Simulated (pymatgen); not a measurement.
# Diffraction lines of BaCd₂As₂

BaCd₂As₂, trigonal, space group P3̄m1 (No. 164); a = 4.560 Å and c = 7.756 Å (computed by DFT). The X-ray powder pattern was calculated from the crystal structure from 0° to 65° for Cu Kα₁ radiation (1.5406 Å) (kinematic theory, neutral, spherical atoms, B factors of 0.6 to 0.8 Å²). Lines under 0.5 % of the strongest are left out. Each line is drawn as a peak 0.26° wide.

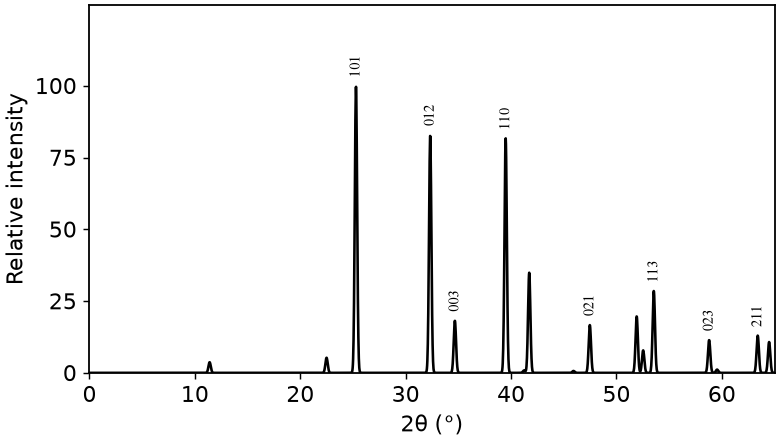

The highest line, (101), stands at 2θ = 25.28° (d = 3.519 Å). The next strongest, (012) at 32.33°, reaches 83 % of it. The lines (001) and (003) are orders of reflection by the same planes, stacked along the long c axis. Towards low angles the pattern ends with (001) at 11.40°, from planes 7.756 Å apart.

Measured cost: 1.5 s on 1 thread of Arm Neoverse V1, shared host (pymatgen, X-ray powder pattern, BaCd2As2).
